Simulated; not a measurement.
# Charge state −1 of N_O in MgO (Fm-3m), part 2 of 2

Aim: the structure, spin and electronic states of N_O in MgO (Fm-3m) with charge −1. The model is a cell of 54 host atoms with 1 O taken out and 1 N put in.

Plane-wave PAW DFT, r2SCAN; relaxation and single points of a defect supercell at fixed charge in a uniform background.

So far: The structure; Relaxing the atoms, r2SCAN.

### Step 3. Single point on the relaxed structure

Level of this step: plane-wave PAW DFT, r2SCAN; single point of a charged defect supercell on the structure relaxed with r2SCAN.

The relaxed structure is kept and the sampling changed to a 2×2×2 shifted mesh. This run also reports how far each state near the gap is spread.

The sampling is now a 2×2×2 shifted mesh.

Contents of qm1.point/input.yaml:

```yaml
crystal:
  checkpoint: "../qm1.relax.run"
  host: checkpoint
total_charge: -1
basis:
  ecutwfc: 500
  xc_grid: 2
hamiltonian:
  xc: r2scan
kpoints:
  mp_grid: { grid: [2, 2, 2], shift: [0.5, 0.5, 0.5] }
scf:
  occupations: { method: fermi_dirac, width: 0.01 }
  max_iter: 100
output:
  forces: true
  eigenvalues: true
  charged_corrections:
    epsilon: 3.23
    static_epsilon: 10.09
    defect_position: [0.5, 0.5, 0.5]
  eigenstates: { localisation: true }
  populations: true
  band_densities: [{ bands: [v1, v1] }, { bands: [c1, c1] }]
  write_density: true
  write_potential: true
  volumetric_format: npy
  elf: true
checkpoint:
  read: "../qm1.relax.run"
  write: "../qm1.point.run"
  compress: false
  write_wavefunctions: false
  write_every: 100000
```

Started as:

```
dft run input.yaml --threads 4 --pin off --max-ram 7536MiB --backend cpu --events-out ev --progress --plain --runs-dir out
```

Numbers of over 12 decimals in the logs are rounded to 6 here.

The program printed:

```text
[...]
crystal.checkpoint: the structure is that of <dir>, a `relax` run, at its step 4: its result, under r2scan at a charge of -1 e; 54 atoms read, 0 with a starting moment; crystal.structure_sha256 for this input is
[...]
Crystal: 54 atoms, lattice volume = 501.666 Å³
Basis set: ecut = 500 eV, 12675 PW (Γ), exchange–correlation on 144×144×144 points (8 copies of the dense FFT grid, shifted against one another)
Bands: 270, of which v1, the nominal top of the filled ones, is band 216 counted from 1 (215 counted from 0)
Symmetry: 1 space group operations
[...]
k-points: 4 of 8 (time reversal used)
[...]
SCF iter   6: F=-67258.472299 eV  HF=-67258.472299 eV  |F-HF|=1.50e-8  |Δ(HF+E_count)|=   3.32e-8  Δρ=4.43e-6  dr2=5.42e-8  dr2_τ=9.84e-9  ethr=2.31e-11  ⟨swp⟩=9.8  Hψ=7321  notcnv=0
SCF 1 converged in 6 iterations: F = -67258.472299 eV  dr2 = 5.42e-8
[...]
SCF converged after 6 iterations
Free energy (F): -67258.472299 eV
[...]
Internal energy: -67258.472299 eV  (E = F + TS)
E sigma→0 (E₀):  -67258.472299 eV
Fermi energy:    11.639020 eV
[...]
--- Forces (eV/Å), atoms counted from 1 ---
  atom   1  Mg     0.00222029     0.00246619    -0.00269166
  atom   2  O      0.00099339    -0.00290405     0.00070074
  [... 9 atoms left out ...]
  atom  12  O      0.00030294     0.00183509     0.00066149
  [... 11 atoms left out ...]
  atom  24  O     -0.00489004    -0.00096216     0.00698259
  [... 3 atoms left out ...]
  atom  28  N     -0.00175506     0.00417986     0.00439663
  atom  29  Mg    -0.00194478    -0.00465002    -0.01189881
  [... 3 atoms left out ...]
  atom  33  Mg    -0.00286531    -0.01224230    -0.00620609
  [... 1 atom left out ...]
  atom  35  Mg     0.00857517    -0.00361148     0.00557978
  [... 4 atoms left out ...]
  atom  40  O     -0.00475990    -0.01015463    -0.00223413
  [... 4 atoms left out ...]
  atom  45  Mg    -0.01498306     0.00372945    -0.00622127
  [... 1 atom left out ...]
  atom  47  Mg     0.00642971     0.01278522     0.00037016
  [... 3 atoms left out ...]
  atom  51  Mg    -0.00158488     0.00255953     0.00404013
  [... 3 atoms left out ...]
  max |Σ_I F_I| component: 1.43e-2 eV/Å
--- Charged-cell corrections in eV (Makov–Payne, q = -1.000 e, ε = 3.230 of the electrons, 10.090 with the ions) ---
[...]
E_corr1          = +0.810253  (monopole, q²α_M/2εL)
  F Makov-Payne    = n/a  (the rows are of the electrons' constant alone; dft place-levels tells what screens the charge)
[...]
--- Band table (eV) ---
[...]
[... further k-points left out ...]
--- Löwdin populations: 54 sites ---
  site symbol       q [e]
     0     Mg      8.4432
     1      O      7.4265
  [... 9 atoms left out ...]
    11      O      7.4279
  [... 11 atoms left out ...]
    23      O      7.4279
  [... 3 atoms left out ...]
    27      N      6.9924
    28     Mg      8.4613
  [... 3 atoms left out ...]
    32     Mg      8.4613
  [... 1 atom left out ...]
    34     Mg      8.4613
  [... 4 atoms left out ...]
    39      O      7.4279
  [... 4 atoms left out ...]
    44     Mg      8.4614
  [... 1 atom left out ...]
    46     Mg      8.4613
  [... 3 atoms left out ...]
    50     Mg      8.4614
  [... 3 atoms left out ...]
  spilling = 0.009037 (of n_electrons = 432.000000)
--- Band densities, each state counted as filled ---
  window                                       electrons  max residual (eV)  cut levels
  bands: [v1, v1]                               2.000000             2.5e-9           1
  bands: [c1, c1]                               2.000000             7.9e-5           0
```

It took 67 s on 4 threads of Arm Neoverse V1, shared host; peak memory 3.4 GiB; 4.3 min of CPU time.

Reading the cycles: dr2 is the Hartree energy of the density residual (eV), the measure of convergence; HF is the Harris–Foulkes estimate of the energy, which meets the free energy F at convergence.

Under r2SCAN at a 2×2×2 shifted mesh the largest force component on this structure is 0.01 eV/Å.

From eigenstates.tsv, first k-point; energies on the run's zero. The participation number counts the atoms that a state is spread over, of 54; bands count from 0.

```csv
spin,band,energy (eV),occupation,participation,largest share on,share
both,210,7.359,2.00,25.4,O54,0.06
both,211,7.623,2.00,27.0,O38,0.05
both,212,7.623,2.00,27.0,O6,0.05
both,213,9.161,2.00,2.5,N28,0.63
both,214,9.297,2.00,2.6,N28,0.61
both,215,9.297,2.00,2.6,N28,0.61
both,216,13.974,0.00,53.1,O14,0.02
both,217,15.887,0.00,52.8,O18,0.02
both,218,16.563,0.00,50.6,O2,0.03
both,219,16.578,0.00,50.1,O38,0.04
both,220,16.579,0.00,50.2,O50,0.03
```

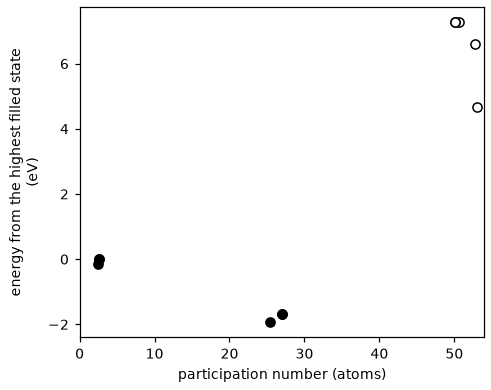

States next to the filling edge at the first k-point: energy against spread. Filled marks are occupied, open marks empty.

Under r2SCAN at the first k-point of a 2×2×2 shifted mesh, the highest filled state is spread over 3 of 54 atoms, and the lowest empty one, 4.68 eV above it, is spread over 53 of 54 atoms.

Valence electrons by atom (Löwdin), nearest atoms first, with the excess over far atoms of the same element, which can also hold differences between inequivalent host sites (the log counts sites from 0):

```csv
atom,distance from the centre (Å),electrons,excess
N28,0.00,6.992,-
Mg47,2.05,8.461,0.021
Mg29,2.05,8.461,0.021
Mg45,2.05,8.461,0.021
Mg35,2.05,8.461,0.021
Mg33,2.05,8.461,0.021
Mg51,2.05,8.461,0.021
O24,3.01,7.428,0.003
```

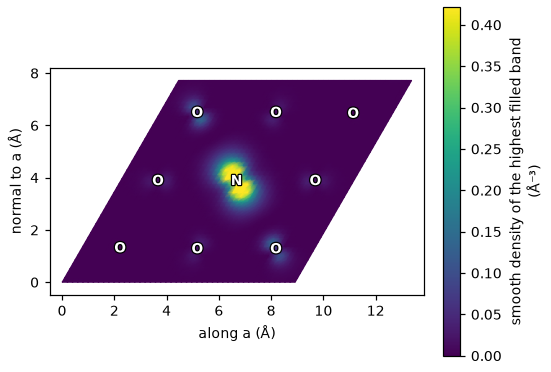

Smooth density of the highest filled band in the ac plane at fractional y = 0.500, through the centre, with atoms of O and N within 0.45 Å of it.

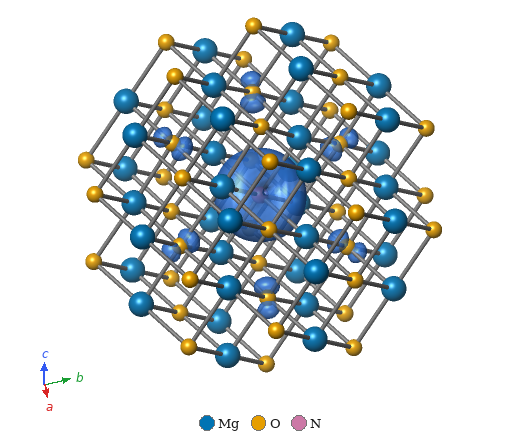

Surface of smooth density of the highest filled band = 0.042 Å⁻³, which holds about 70 % of the integral of its size. Atoms within 5.5 Å of the centre are drawn.

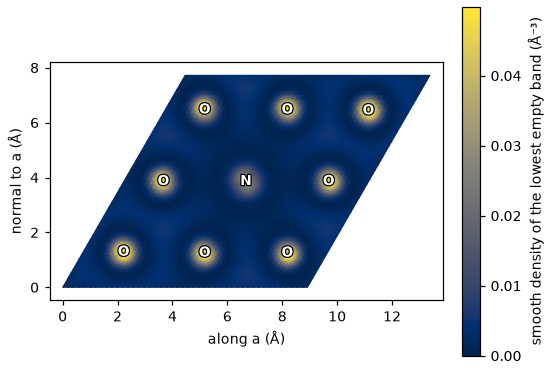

Smooth density of the lowest empty band in the ac plane at fractional y = 0.500, through the centre, with atoms of O and N within 0.45 Å of it.

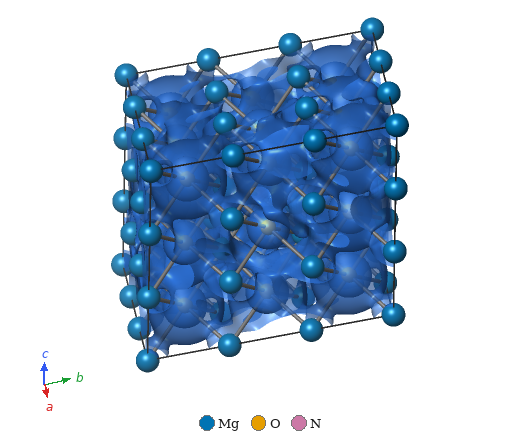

Surface of smooth density of the lowest empty band = 0.0037 Å⁻³, which holds about 70 % of the integral of its size. Bonds to atoms that aren't drawn are left out.

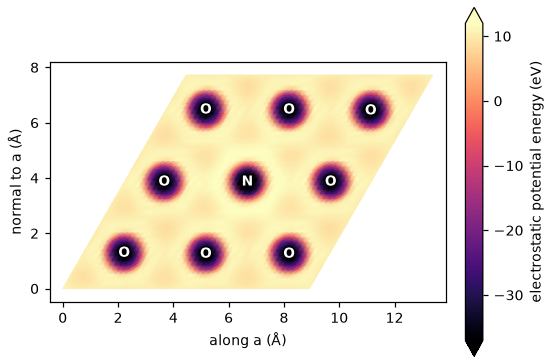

Electrostatic potential energy in the ac plane at fractional y = 0.500, through the centre, with atoms of O and N within 0.45 Å of it. With pseudopotentials it is smooth inside the atoms' cores, unlike the true potential.

### Step 4. One more run at this charge

The first relaxation is repeated from another random start, with a change in its input.

Contents of qm1.try0/input.yaml:

```yaml
crystal:
  lattice:
    - [0.0, 6.30659265, 6.30659265]
    - [6.30659265, 0.0, 6.30659265]
    - [6.30659265, 6.30659265, 0.0]
  atoms:
    - { symbol: Mg, position: [0.0, 0.0, 0.0] }
    - { symbol: O, position: [0.16666667, 0.16666667, 0.16666667] }
    - { symbol: Mg, position: [0.0, 0.0, 0.33333333] }
    - { symbol: O, position: [0.16666667, 0.16666667, 0.5] }
    - { symbol: Mg, position: [0.0, 0.0, 0.66666667] }
    - { symbol: O, position: [0.16666667, 0.16666667, 0.83333333] }
    - { symbol: Mg, position: [0.0, 0.33333333, 0.0] }
    - { symbol: O, position: [0.16666667, 0.5, 0.16666667] }
    - { symbol: Mg, position: [0.0, 0.33333333, 0.33333333] }
    - { symbol: O, position: [0.16666667, 0.5, 0.5] }
    - { symbol: Mg, position: [0.0, 0.33333333, 0.66666667] }
    - { symbol: O, position: [0.16666667, 0.5, 0.83333333] }
    - { symbol: Mg, position: [0.0, 0.66666667, 0.0] }
    - { symbol: O, position: [0.16666667, 0.83333333, 0.16666667] }
    - { symbol: Mg, position: [0.0, 0.66666667, 0.33333333] }
    - { symbol: O, position: [0.16666667, 0.83333333, 0.5] }
    - { symbol: Mg, position: [0.0, 0.66666667, 0.66666667] }
    - { symbol: O, position: [0.16666667, 0.83333333, 0.83333333] }
    - { symbol: Mg, position: [0.33333333, 0.0, 0.0] }
    - { symbol: O, position: [0.5, 0.16666667, 0.16666667] }
    - { symbol: Mg, position: [0.33333333, 0.0, 0.33333333] }
    - { symbol: O, position: [0.5, 0.16666667, 0.5] }
    - { symbol: Mg, position: [0.33333333, 0.0, 0.66666667] }
    - { symbol: O, position: [0.5, 0.16666667, 0.83333333] }
    - { symbol: Mg, position: [0.33333333, 0.33333333, 0.0] }
    - { symbol: O, position: [0.5, 0.5, 0.16666667] }
    - { symbol: Mg, position: [0.33333333, 0.33333333, 0.33333333] }
    - { symbol: "N", position: [0.5, 0.5, 0.5] }
    - { symbol: Mg, position: [0.33333333, 0.33333333, 0.66666667] }
    - { symbol: O, position: [0.5, 0.5, 0.83333333] }
    - { symbol: Mg, position: [0.33333333, 0.66666667, 0.0] }
    - { symbol: O, position: [0.5, 0.83333333, 0.16666667] }
    - { symbol: Mg, position: [0.33333333, 0.66666667, 0.33333333] }
    - { symbol: O, position: [0.5, 0.83333333, 0.5] }
    - { symbol: Mg, position: [0.33333333, 0.66666667, 0.66666667] }
    - { symbol: O, position: [0.5, 0.83333333, 0.83333333] }
    - { symbol: Mg, position: [0.66666667, 0.0, 0.0] }
    - { symbol: O, position: [0.83333333, 0.16666667, 0.16666667] }
    - { symbol: Mg, position: [0.66666667, 0.0, 0.33333333] }
    - { symbol: O, position: [0.83333333, 0.16666667, 0.5] }
    - { symbol: Mg, position: [0.66666667, 0.0, 0.66666667] }
    - { symbol: O, position: [0.83333333, 0.16666667, 0.83333333] }
    - { symbol: Mg, position: [0.66666667, 0.33333333, 0.0] }
    - { symbol: O, position: [0.83333333, 0.5, 0.16666667] }
    - { symbol: Mg, position: [0.66666667, 0.33333333, 0.33333333] }
    - { symbol: O, position: [0.83333333, 0.5, 0.5] }
    - { symbol: Mg, position: [0.66666667, 0.33333333, 0.66666667] }
    - { symbol: O, position: [0.83333333, 0.5, 0.83333333] }
    - { symbol: Mg, position: [0.66666667, 0.66666667, 0.0] }
    - { symbol: O, position: [0.83333333, 0.83333333, 0.16666667] }
    - { symbol: Mg, position: [0.66666667, 0.66666667, 0.33333333] }
    - { symbol: O, position: [0.83333333, 0.83333333, 0.5] }
    - { symbol: Mg, position: [0.66666667, 0.66666667, 0.66666667] }
    - { symbol: O, position: [0.83333333, 0.83333333, 0.83333333] }
  host:
    repeats: [3, 3, 3]
    atoms:
      - { symbol: Mg, position: [0.0, 0.0, 0.0] }
      - { symbol: O, position: [0.5, 0.5, 0.5] }
total_charge: -1
basis:
  ecutwfc: 500
  xc_grid: 2
hamiltonian:
  xc: r2scan
kpoints:
  mp_grid: { grid: [1, 1, 1], shift: [0.25, 0.25, 0.25] }
scf:
  occupations: { method: fixed }
  max_iter: 100
output:
  forces: true
  charged_corrections:
    epsilon: 3.23
    static_epsilon: 10.09
    defect_position: [0.5, 0.5, 0.5]
relax:
  f_tol: 0.02
  max_steps: 40
  random_displacement: { amplitude: 0.05, seed: 7994 }
  constraints:
    - { sites: [0, 1, 2, 3, 4, 5, 6, 7, 8, 10, 12, 13, 14, 16, 17, 18, 19, 20, 22, 24, 26, 30, 35, 36, 37, 38, 40, 41, 42, 47, 48, 49, 51, 52, 53], fix: xyz }
```

The program printed:

```text
[...]
Crystal: 54 atoms, lattice volume = 501.666 Å³
Basis set: ecut = 500 eV, 12675 PW (Γ), exchange–correlation on 144×144×144 points (8 copies of the dense FFT grid, shifted against one another)
Bands: 270, of which v1, the nominal top of the filled ones, is band 216 counted from 1 (215 counted from 0)
Symmetry: 1 space group operations
k-points: 1
[...]
SCF iter   1: F=—  HF=-67254.010117 eV  |F-HF|=—  |Δ(HF+E_count)|=         —  Δρ=8.82e-3  dr2=5.46e-1  dr2_τ=2.15e0  ethr=1.77e-3  ⟨swp⟩=5.0  Hψ=786  notcnv=0  defer=52
[...]
SCF iter   7: F=-67256.367253 eV  HF=-67256.367253 eV  |F-HF|=3.53e-7  |Δ(HF+E_count)|=   3.20e-6  Δρ=1.31e-5  dr2=5.43e-7  dr2_τ=8.83e-8  ethr=2.31e-9  ⟨swp⟩=4.0  Hψ=767  notcnv=0
SCF 1 converged in 7 iterations: F = -67256.367253 eV  dr2 = 5.43e-7
[...]
relax step   1: F+E_penalty+E_count = -67256.36725328 eV  Δ(F+E_penalty+E_count) = +0.000e0 eV  max|allowed force component| = 2.146e0 eV/Å  Δτ_max = 0.0000 Å  (7 SCF iters, dr2 threshold 1.00e-5 eV, accepted)
[...]
relax step   2: F+E_penalty+E_count = -67257.18263329 eV  Δ(F+E_penalty+E_count) = -8.154e-1 eV  max|allowed force component| = 8.917e-1 eV/Å  Δτ_max = 0.0626 Å  (5 SCF iters, dr2 threshold 1.00e-4 eV, accepted)
[...]
relax step   5: F+E_penalty+E_count = -67257.34047294 eV  Δ(F+E_penalty+E_count) = -1.013e-4 eV  max|allowed force component| = 1.802e-3 eV/Å  Δτ_max = 0.0017 Å  (4 SCF iters, accepted)
NSCF: frozen V_eff on 1 k-points
[...]
[... 3 atoms left out ...]
  atom  33  Mg    -0.00061078    -0.00124026    -0.00009527
  [... 1 atom left out ...]
  atom  35  Mg     0.00127911     0.00134125     0.00119989
  [... 4 atoms left out ...]
  atom  40  O      0.00019979    -0.00030752     0.00021010
  [... 3 atoms left out ...]
  atom  44  O      0.00038516     0.00040773     0.00041745
  atom  45  Mg    -0.00114013    -0.00100288    -0.00078825
  atom  46  O      0.00021357     0.00032475     0.00003277
  atom  47  Mg     0.00111089     0.00099755     0.00002070
  [... 3 atoms left out ...]
  atom  51  Mg    -0.00010678     0.00003747     0.00068052
  [... 3 atoms left out ...]
  max |Σ_I F_I| component: 1.21e-4 eV/Å
[...]
E_corr1          = +0.223356  (monopole, in the medium of both constants, with the held ions' static answer)
[...]
--- Band table (eV) ---
[...]
--- Relaxed structure (5 steps of the walk, 5 accepted, 0 SCFs on fresh bases) ---
  F+E_penalty+E_count = -67257.34047294 eV   max|allowed force component| = 1.802e-3 eV/Å
  atoms:
    - { symbol: Mg, position: [0.0, 0.0, 0.0] }
    - { symbol: O, position: [0.166667, 0.166667, 0.166667] }
    [... 25 atoms left out ...]
    - { symbol: N, position: [0.499999, 0.500002, 0.499998] }
    - { symbol: Mg, position: [0.337510, 0.337512, 0.662535] }
    [... 3 atoms left out ...]
    - { symbol: Mg, position: [0.337506, 0.662542, 0.337507] }
    [... 1 atom left out ...]
    - { symbol: Mg, position: [0.337445, 0.662493, 0.662492] }
    [... 4 atoms left out ...]
    - { symbol: O, position: [0.837697, 0.162302, 0.500002] }
    [... 3 atoms left out ...]
    - { symbol: O, position: [0.837692, 0.499996, 0.162304] }
    - { symbol: Mg, position: [0.662550, 0.337508, 0.337506] }
    - { symbol: O, position: [0.837700, 0.499993, 0.499988] }
    - { symbol: Mg, position: [0.662500, 0.337457, 0.662486] }
    [... 3 atoms left out ...]
    - { symbol: Mg, position: [0.662492, 0.662500, 0.337462] }
    [... 3 atoms left out ...]
[key lines of the parts left out:]
SCF converged after 2 iterations
Free energy (F): -67257.340473 eV
Fermi energy:    9.350333 eV
```

It took 60 s on 4 threads; peak memory 1.4 GiB.

The run converged with other settings, drawn as a test and not checked for convergence; the results below rest on the first set.

What was changed: neighbours alone relax (within 3.6 A).

Its energy stands 0.006 eV above that of the sound run.

From the caveats of place-levels on the r2SCAN run of this state at a 2×2×2 shifted mesh, each cut to its opening words:

- charge −1: its alignment with the host at atomic sites is doubtful: the cell is too small to show whether the defect's potential has decayed: take a larger one

### Step 5. What came out

- charge: −1
- total moment: none, the run has no spin polarisation
- energy gained in the first finished relaxation of this state as set up: 1.07 eV, from the randomly displaced start
- largest displacement from the ideal sites: 0.05 Å
- neighbours of N28: Mg 2.05, Mg 2.05, Mg 2.05, Mg 2.05, Mg 2.05, Mg 2.05 Å
- correction by place-levels, image charge and alignment (r2SCAN): 0.27 eV
- move of N28 off its site: 0.00 Å
- highest filled state at the first k-point: spread over 3 of 54 atoms
- lowest empty state at the first k-point: 4.68 eV above it, spread over 53 of 54 atoms

In words: At charge −1 the cell relaxes by 1.07 eV from its start (a figure that depends in part on that start) in its first finished relaxation; after the last one (r2SCAN) atoms stand up to 0.05 Å from the ideal sites; at the first k-point the highest filled state is spread over 3 of 54 atoms and the lowest empty one lies 4.68 eV above it. place-levels (r2SCAN) holds charge −1 at 0 μB, and puts (0/−1) at 1.78 eV above the valence top, with a gap of 5.68 eV. The energy fell by 1.074 eV from the randomly displaced start; against the sites as typed, Mg45 ends farthest off, by 0.05 Å, once the mean shift is taken out. Against a neutral run at the same places, place-levels reads the difference in charge as narrow (0.69 Å where it is widest against the cell, wide from 1.26 Å); the carrier so read can be that of either run. What this leaves open: the images are only 8.9 Å apart; r2SCAN makes the gap too small and tends to spread out bound carriers.

[Logs are printed without paths, hosts, clocks, repeated set-up lines and the standing remarks that a program may print on its own settings, such as how far it seeks lower states.]

[Hosts, paths, dates, database ids (printed as entryN), source tags and the programs' standing remarks are cut or masked in the printed files.]

[A defect's name tells the site on which it was built; relaxed atoms can leave that site.]

[For some hosts the program warned that the k-mesh of the response run may be too coarse for force constants and the static dielectric constant; such warnings are not shown here.]
